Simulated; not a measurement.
# Monolayer BaHI: where in the zone the states lie

A single sheet of BaHI, cut from the crystal (space group P4/nmm), with relaxed atoms (a = 4.828 Å in the plane). Each panel shows, at one energy, how strongly the states near the upper side of the sheet fill the zone, whose edge is drawn. Calculated with the LDA functional (a plane-wave cutoff of 420 eV and 6 × 6 × 1 k-points). Energies count from the highest filled state on the mesh of k-points.

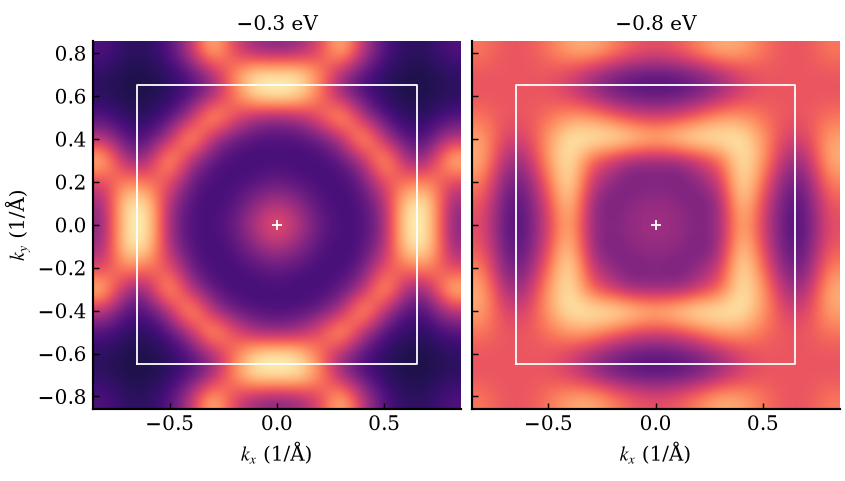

The weight is largest at the middle of an edge of the zone for −0.3 eV and 0.5 1/Å from Γ for −0.8 eV.

The maps come from a grid 0.10 1/Å apart, with levels 200 meV wide and colours smoothed between the points, so contours are blurred, and faint weight can be the tail of states at nearby energies. Bright means much weight, and each panel has its own colour scale. Whether BaHI takes this crystal structure at room conditions isn't tested here. The run has no spin–orbit coupling, which matters for I.

Measured cost of the runs behind these results (LDA, BaHI, 6 atoms, k-mesh 6×6×1, cutoff 420 eV), all on 2 threads of Arm Neoverse V2, shared host:

| run | wall time |
| --- | --- |
| SCF, states at listed k-points, fields at the nuclei and DOS | 28 s |
| SCF and states at listed k-points | 25 s |
